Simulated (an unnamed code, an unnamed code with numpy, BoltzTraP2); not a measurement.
# KCl: polar coupling, polarons and model mobilities

Aim: how strongly do carriers in KCl couple to the lattice, and what mobility can be expected? The cell was relaxed beforehand at this level; its volume lies 15.0 % under that of the starting entry.

Program: the unnamed code. Level of theory: DFT LDA, scalar-relativistic, plane waves, PAW. Results are calculated unless marked as measured.

**1. Set-up**

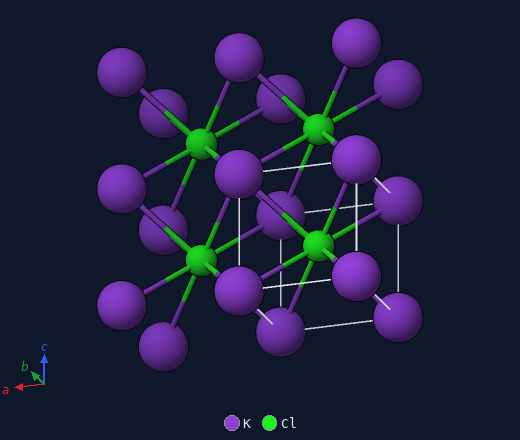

The starting structure, seen from a free direction (potassium purple, chlorine green). 2×1×2 cells are drawn. Some periodic images of atoms are drawn too.

**2. Tight relaxation**

The runs that follow take small differences, which need a base closer to rest than an ordinary relaxation gives.

input.yaml

```yaml
crystal:
  lattice:
    - [3.6365785285, 0.0, 0.0]
    - [0.0, 3.6365785285, 0.0]
    - [0.0, 0.0, 3.6365785285]
  atoms:
    - { symbol: K, position: [0.0, 0.0, 0.0] }
    - { symbol: Cl, position: [0.5, 0.5, 0.5] }
kpoints:
  mp_grid: { grid: [6, 6, 6] }
hamiltonian:
  xc: lda
scf:
  occupations: { method: fixed }
output:
  forces: true
  stress: true
  eigenvalues: true
relax:
  adjacent_minimum: "off"
  f_tol: 0.001
  max_steps: 60
  cell: { stress_tol: 0.01 }
```

Command:

```bash
$ dft run input.yaml --threads 2 --pin off --max-ram 5120MiB --backend cpu --events-out ev --progress --plain --runs-dir out
```

Numbers of over 12 decimals in the logs are rounded to 6 here.

The program printed:

```text
Engine: dft, aarch64-unknown-linux-gnu
Pseudopotentials: kind: paw
Pseudopotential: K, paw, valence charge 9, recommended cutoff 420 eV (normal), K.paw
Pseudopotential: Cl, paw, valence charge 7, recommended cutoff 420 eV (normal), Cl.paw
Functional definition: SPW92
  exchange = slater_x
  correlation = pw_c
Crystal: 2 atoms, lattice volume = 48.093 Å³
Basis set: ecut = 420 eV, 925 PW (Γ)
[...]
--- Relaxed structure (2 steps of the walk, 2 accepted, 1 SCFs on fresh bases) ---
  F+E_penalty+E_count = -2544.23091902 eV   max|allowed force component| = 3.953e-30 eV/Å   (the final SCF, on the basis selected at the relaxed cell)
  cell:  # Å, volume = 48.0814 Å³
    - [3.636293, 0, 0]
    - [0, 3.636293, 0.0]
    - [0, 0, 3.636293]
  atoms:
    - { symbol: K, position: [0, 0, 0] }
    - { symbol: Cl, position: [0.5, 0.5, 0.5] }
[key lines of the parts left out:]
SCF converged after 7 iterations
Free energy (F): -2544.230919 eV
Fermi energy:    3.290625 eV
P = ⅓ Tr σ = -0.0035 GPa (-0.035 kbar)
```

Wall time 2 s (2 threads of Arm Neoverse V1, shared host); peak memory 0.27 GiB.

Little changed from the start: no atom moved by 0.005 Å and no cell edge by 0.1 %.

A gap read on the k-mesh alone can miss the band edges.

This step gave:

```yaml
free_energy: -2544.2309 eV
pressure: -0.003500 GPa
energy_per_atom: -1272.1155 eV
volume_per_atom: 24.04 Å³
vbm_k: 0, -0.5, -0.5
cbm_k: 0, 0, 0
gap_on_the_ground_state_mesh: 5.119 eV
direct_gap_on_the_ground_state_mesh: 5.358 eV
```

**3. Effective masses**

The curvature is taken from levels at small steps around each extremum, in 13 directions and at two step lengths.

input.yaml

```yaml
crystal:
  lattice:
    - [3.6362932794, 0.0, 0.0]
    - [0.0, 3.6362932794, 0.0]
    - [0.0, 0.0, 3.6362932794]
  atoms:
    - { symbol: K, position: [0.0, 0.0, 0.0] }
    - { symbol: Cl, position: [0.5, 0.5, 0.5] }
kpoints:
  mp_grid: { grid: [6, 6, 6] }
hamiltonian:
  xc: lda
scf:
  occupations: { method: gaussian, width: 0.01 }
  n_extra_bands: 8
output:
  eigenvalues: true
  eigenstates:
    kpoints:
      - [0.0, 0.0, 0.0]
      - [0.004629872, 0.0, 0.0]
      - [0.0, 0.004629872, 0.0]
      - [0.0, 0.0, 0.004629872]
      - [0.003273814, 0.003273814, 0.0]
      - [0.003273814, -0.003273814, 0.0]
      - [0.003273814, 0.0, 0.003273814]
      - [0.003273814, 0.0, -0.003273814]
      [... 204 more points cut here ...]
checkpoint:
  read: start.run
  write: ck
  compress: false
  write_wavefunctions: false
  write_every: 100000
```

The program printed:

```text
[...]
Crystal: 2 atoms, lattice volume = 48.081 Å³
Basis set: ecut = 420 eV, 925 PW (Γ)
Bands: 16, of which v1, the nominal top of the filled ones, is band 8 counted from 1 (7 counted from 0)
Symmetry: 48 space group operations
[...]
k-points: 20 of 216
[...]
--- Band table (eV; the first three rows and the last of 20) ---
  k-point 0: bands = [... 4 lower, -7.7533, 3.0521, 3.0521, 3.0521, 8.4100, 9.3171, 9.3171, 14.0976, ... 4 higher]
  k-point 1: bands = [... 4 lower, -7.7134, 2.3958, 3.0351, 3.0351, 9.1085, 9.5761, 10.0672, 14.0046, ... 4 higher]
  k-point 2: bands = [... 4 lower, -7.6128, 1.3861, 2.9987, 2.9987, 10.2947, 10.4791, 11.5526, 13.9810, ... 4 higher]
  k-point 19: bands = [... 4 lower, -8.0385, 1.4793, 1.4793, 1.4793, 12.2237, 12.2237, 12.2237, 13.6698, ... 4 higher]
[key lines of the parts left out:]
SCF converged after 3 iterations
Free energy (F): -2544.230919 eV
Fermi energy:    5.850310 eV
```

Wall time 3.1 s (2 threads); peak memory 0.31 GiB.

Numbers from this step:

| Property | Result |
| --- | --- |
| gap | 5.119 eV |
| least direct gap at the extrema | 5.358 eV |

Principal masses from central differences at 0.008 and 0.03 1/Å; none where several bands meet, where no mass tensor could be fitted or where the gap at the point is too small for a parabola. Band extrema:

```
      band  point  k1    k2    k3  valleys in the zone  degeneracy  E - E_VBM (eV)  direct gap there (eV)  m1 (m_e)  m2 (m_e)  m3 (m_e)  DOS mass of one valley (m_e)  conductivity mass (m_e)  non-parabolicity (1/eV)
conduction      Γ   0     0     0                    1           1           5.119                  5.358     0.368     0.368     0.368                         0.368                    0.368                        -
conduction      M   0  -0.5  -0.5                    3           1           5.875                  5.875     0.526     0.578     0.578                          0.56                    0.559                        -
   valence      M   0  -0.5  -0.5                    3           1               0                  5.875     0.479      3.42      3.42                          1.77                     1.12                        -
   valence      Γ   0     0     0                    1           3         -0.2385                  5.358         -         -         -                             -                        -                        -
```

The refined gap is 5.119 eV, within a few meV of the value on the ground-state mesh.

**4. Deformation potentials**

Levels of different cells share no zero. Differences between bands need none; single edges are taken against the potential at the nuclei and a deep semicore band.

This step: DFT LDA, scalar-relativistic, plane waves, PAW (unnamed code with numpy post-processing).

This step gave:

```
bulk modulus                            : 28.9 GPa
conduction volume potential             : -4.119 eV, from the deepest semicore band
valence volume potential                : 1.236 eV, from the deepest semicore band
C11                                     : 62.8 GPa
C12                                     : 12 GPa
C44                                     : 11.5 GPa
volume deformation potential of the gap : -5.354 eV, dE_gap/dlnV
pressure coefficient of the gap         : 185 meV/GPa
```

Central differences at +-0.005; hydro per unit volume strain; trig: xy = yz = xz; mean over a degenerate set; potential at the nuclei: smooth potential under a Gaussian of 0.2 Å, mean over atoms; neither reference gives absolute potentials. Deformation, by row:

```
strain        band  point  kx (Å⁻¹)  ky (Å⁻¹)  kz (Å⁻¹)  dE/d(strain), from the electrostatic potential at the nuclei (eV)  the same from the deepest semicore band (eV)  lowest branch less the mean (eV)  highest branch less the mean (eV)
 hydro  conduction      Γ         0         0         0                                                             -4.877                                        -4.119                                 -                                  -
 hydro     valence      M         0    -0.864    -0.864                                                              0.477                                         1.236                                 -                                  -
    zz  conduction      Γ         0         0         0                                                             -4.881                                        -4.115                                 -                                  -
    zz     valence      M         0    -0.864    -0.864                                                              2.231                                         2.997                                 -                                  -
    zz     valence      M    -0.864    -0.864         0                                                             -3.054                                        -2.288                                 -                                  -
  trig  conduction      Γ         0         0         0                                                              0.011                                         0.011                                 -                                  -
  trig     valence      M         0    -0.864    -0.864                                                              0.001                                             0                                 -                                  -
```

One per cent more volume, by uniform scaling, moves the gap of 5.12 eV by -54 meV.

**5. Zone-centre phonons and dielectric response**

The response to fields and displacements at Γ gives ε∞, the Born charges and the optical modes.

This step: DFT LDA, scalar-relativistic, plane waves, PAW (unnamed code).

input.yaml, the sections that differ from step 3:

```yaml
scf:
  occupations: { method: fixed }
output:
  eigenvalues: true
phonons:
  method: dfpt
  dielectric: true
  rigid_motions: translations
# crystal, kpoints, hamiltonian: as in step 3
# checkpoint: removed
```

The program printed:

```text
[...]
Crystal: 2 atoms, lattice volume = 48.081 Å³
Basis set: ecut = 420 eV, 925 PW (Γ), exchange–correlation on 50×50×50 points (8 copies of the dense FFT grid, shifted against one another)
Bands: 12, of which v1, the nominal top of the filled ones, is band 8 counted from 1 (7 counted from 0)
Symmetry: 48 space group operations
k-points: 40 of 216 (irreducible under 8 space group operations, time reversal used)
[...]
optical modes at Γ + LO–TO along q̂ = [1.0000, 0.0000, 0.0000]:
      ω (cm⁻¹)  modes    IR ((D/Å)²/amu)
[...]
optical modes at Γ + LO–TO along q̂ = [0.0000, 1.0000, 0.0000]:
      ω (cm⁻¹)  modes    IR ((D/Å)²/amu)
        136.04      2             3.4691
        213.88      1             1.7345
  optical modes at Γ + LO–TO along q̂ = [0.0000, 0.0000, 1.0000]:
      ω (cm⁻¹)  modes    IR ((D/Å)²/amu)
        136.04      2             3.4691
        213.88      1             1.7345
[key lines of the parts left out:]
SCF converged after 7 iterations
Free energy (F): -2544.230919 eV
Fermi energy:    3.290617 eV
```

Run time: 8.2 s. Hardware: 2 threads; peak memory 0.38 GiB; 16 s of CPU time.

Numbers from this step:

* Γ frequencies: 0, 0, 0, 136.0, 136.0, 136.0 cm⁻¹ (negative: imaginary), no LO-TO term
* point group: m-3m

ε∞:

```
2.82 0.00 0.00
0.00 2.82 0.00
0.00 0.00 2.82
```

ε₀ (ions relaxed, fixed cell):

```
6.98 0.00 0.00
0.00 6.98 0.00
0.00 0.00 6.98
```

Born charge (rows field, columns displacement) (e), principal values of the symmetric part by kind of site:

```
atom  atoms with these values    low  middle   high   mean
  K1                        1   1.18    1.18   1.18   1.18
 Cl2                        1  -1.18   -1.18  -1.18  -1.18
```

In full for K1:

```
1.18 0.00 0.00
0.00 1.18 0.00
0.00 0.00 1.18
```

Transverse modes. Lines of the infrared spectrum (strongest = 100):

```
position (cm⁻¹)  label  IR intensity ((D/A)^2/amu), degenerate modes summed, relative
            136    T1u                                                            100
```

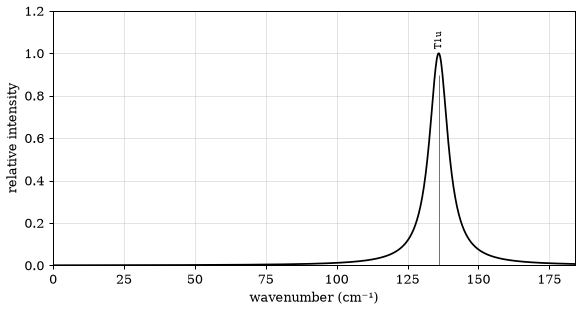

The infrared spectrum, broadened with Lorentzians of width 8 cm⁻¹; bars mark the lines.

No LO-TO term; unit eigenvectors of the mass-weighted matrix. Modes at Γ, with each element's share of the kinetic energy:

```
mode  frequency (cm⁻¹)  symmetry  K %  Cl %
   1               0.0       T1u   52    48
   2               0.0       T1u   52    48
   3               0.0       T1u   52    48
   4             136.0       T1u   48    52
   5             136.0       T1u   48    52
   6             136.0       T1u   48    52
```

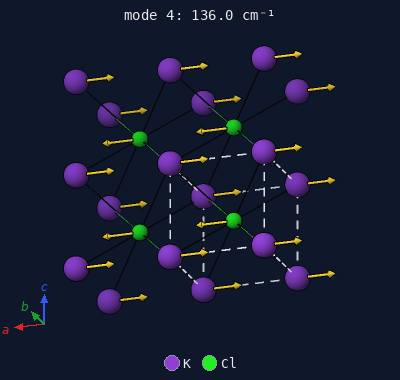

Displacement patterns of mode 4 at Γ; arrows are exaggerated. 2×1×2 cells are drawn. Some periodic images of atoms are drawn too.

The ions raise the dielectric constant from 2.82 to 6.98, as means over the axes. At Γ itself the modes leave out the LO-TO term; with it the longitudinal polar modes lie above their transverse partners.

**6. Polaron and mobility models**

The masses and dielectric data now enter closed formulas: Feynman's polaron for polar coupling, and, with the potentials and the stiffness, relaxation times for acoustic, polar and impurity scattering.

This step: DFT LDA, scalar-relativistic, plane waves, PAW (unnamed code with numpy post-processing).

Numbers from this step:

- electron hydrogenic level: 103 meV, effective-mass donor or acceptor, conductivity mass and static constant
- electron bohr radius: 10 Å

Parabolic valleys; elastic rates added, polar scattering with in-scattering (Rode's ladder). Electrons at 300 K, model:

```
n = N_ionised (cm^-3)  mobility (cm²/Vs)  |S| (uV/K)  conductivity (S/cm)  power factor (uW/cm K²)
              1.00e15                 38         946              0.00609                  0.00545
              1.00e16               37.8         748               0.0605                   0.0339
              1.00e17               36.4         554                0.583                    0.179
              1.00e18               32.9         366                 5.28                    0.707
              1.00e19                 31         189                 49.7                     1.77
              1.00e20               35.5          60                  569                     2.04
```

Isotropic Froehlich model, one effective LO mode; binding, v, w, mass and radius near 0 K, while the mobility takes v and w at 300 K. Polarons, by row:

```
 carrier  Froehlich alpha  alpha hw (meV)  Feynman binding energy (meV)     v     w  model mass v²/w² (band masses)  radius (Å)  Hellwarth mobility at 300 K (cm²/Vs)
electron              2.9            76.8                          80.5  3.36  2.52                            1.78        28.2                                    20
    hole             6.36             169                           192  5.07  1.72                             8.7        7.36                                  1.19
```

300 K, model. The mobility, electron, mobility by carriers:

```
carriers (cm^-3)  mobility, electron, mobility (cm²/Vs)
          1.0e15                                     38
          1.0e16                                   37.8
          1.0e17                                   36.4
          1.0e18                                   32.9
          1.0e19                                     31
          1.0e20                                   35.5
```

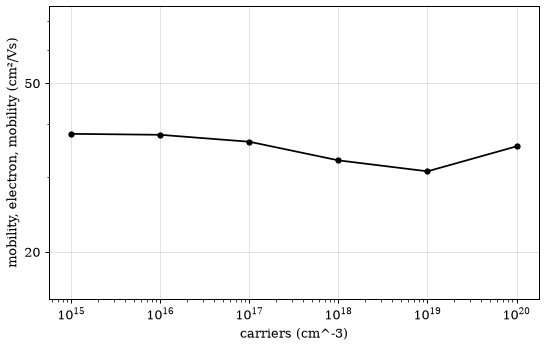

Mobility, electron, mobility, plotted against carriers.

Models at n = N_ionised = 1e16 cm^-3; no intervalley or optical deformation scattering. Table of electron mobility by temperature; values in cm²/Vs:

```
temperature (K)  Hellwarth polaron  acoustic  polar optical  impurity  total
            100               86.1     11700            442      5390    350
            150                 40      6390            131      8490    121
            200               28.1      4150           70.4     11900   67.3
            300                 20      2260           38.8     19300   37.8
            400               16.9      1470           29.4     27500   28.6
            500               15.2      1050             25     36300   24.2
            700               13.1       634           20.4     55500   19.5
```

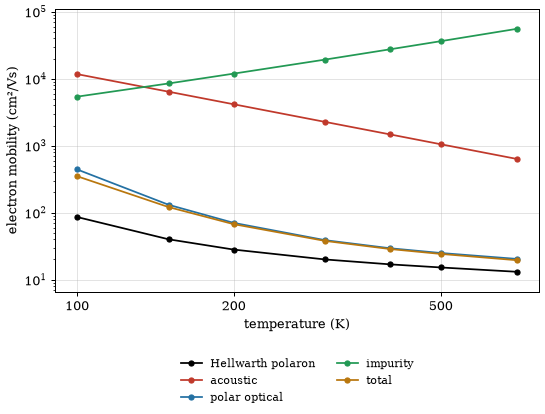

Electron mobility against temperature.

Models at n = N_ionised = 1e16 cm^-3; no intervalley or optical deformation scattering. Table of hole mobility, Hellwarth polaron by temperature:

```
temperature (K)  hole mobility, Hellwarth polaron (cm²/Vs)
            100                                       5.29
            150                                       2.17
            200                                        1.5
            300                                       1.19
            400                                       1.13
            500                                       1.11
            700                                       1.09
```

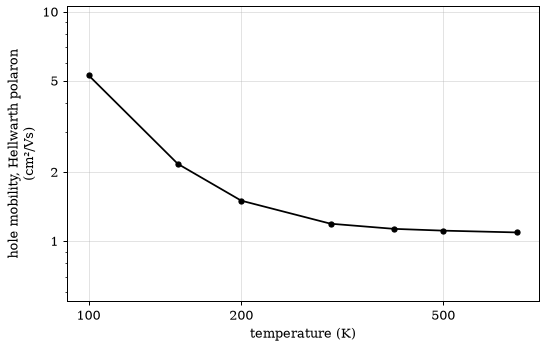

Hole mobility, Hellwarth polaron, plotted against temperature.

Formulas: α = (e²/4πε₀ħ)(1/ε∞ − 1/ε₀)√(m/2ħω) with the density-of-states mass of one valley; Feynman's variational v and w at temperature (Ōsaka), with Hellwarth's mobility on the conductivity mass; acoustic rate ∝ D² kT g(E)/C; Brooks–Herring impurities; elastic rates added at each energy, and the polar term solved with its in-scattering on Rode's ladder of energies E ± ħω; hydrogenic level 13.6 eV · m/ε₀² on the conductivity mass. The relaxation-time rows were computed again from the same inputs, since a first pass had left out the in-scattering and read low.

The models took:

| Quantity | Value |
| --- | --- |
| masses from | DFT LDA, scalar-relativistic, plane waves, PAW  |
| coupling from | DFT LDA, scalar-relativistic, plane waves, PAW  |
| ε∞ | 2.825  |
| ε static | 6.982  |
| LO energy | 26.52 meV, effective (Hellwarth-Biaggio B) |
| longitudinal modulus | 51.6 GPa |
| potential reference | deepest semicore band  |
| electron DOS mass | 0.368 m_e, one valley and band |
| electron conductivity mass | 0.368 m_e |
| electron valleys or bands | 1  |
| electron deformation potential | 4.12 eV (0.5 at least) |
| hole DOS mass | 1.77 m_e, one valley and band |
| hole conductivity mass | 1.12 m_e |
| hole valleys or bands | 3  |

**7. What came out**

* electron polaron: α = 2.9, binding 80.5 meV, Hellwarth mobility (polar modes) 20 cm²/Vs at 300 K
* hole polaron: α = 6.36, binding 192 meV, Hellwarth mobility (polar modes) 1.19 cm²/Vs at 300 K
* electron mobility, model, 300 K, 1e17 cm⁻³: 36.4 cm²/Vs
* electron hydrogenic level: 103 meV, effective-mass donor or acceptor, conductivity mass and static constant
* electron bohr radius: 10 Å

In words: The relaxation-time mobilities include in-scattering, computed again from the inputs after a first pass without it. The electron couples with intermediate strength, and forms a large polaron of raised mass. The hole couples strongly (α over 6): the continuum model fails near the lattice spacing, and a small polaron is likely. No relaxation-time mobility is given for the hole: its polar coupling is too strong for a scattering picture. The continuum model cannot tell whether a carrier traps itself on a few atoms, as holes do in many halides and oxides. Two models stand side by side: the polaron model dresses the carrier and counts polar modes alone, while the relaxation-time model keeps the bare mass and adds acoustic and impurity scattering, so their mobilities need not agree. Hellwarth's formula also reads low where kT is well under the phonon energy, by about 3kT/2ħω. For electrons at 300 K and 1e16 cm⁻³ the polar optical scattering limits the model's mobility. These are closed-form models on parabolic, isotropic bands, good for trends. They leave out intervalley, optical deformation and piezoelectric scattering, so where polar coupling is weak the mobilities can be several times too high, for holes up to ten times. Semilocal functionals usually give gaps that are too small, and light masses that are too light along with them.

[Launcher and loader lines and one remark on files are left out of these logs.]

[Logs are printed without paths, hosts, clocks, repeated set-up lines and the standing remarks that a program may print on its own settings, such as how far it seeks lower states.]

[Hosts, paths, dates, database ids (printed as entryN), source tags and the programs' standing remarks are cut or masked in the printed files.]
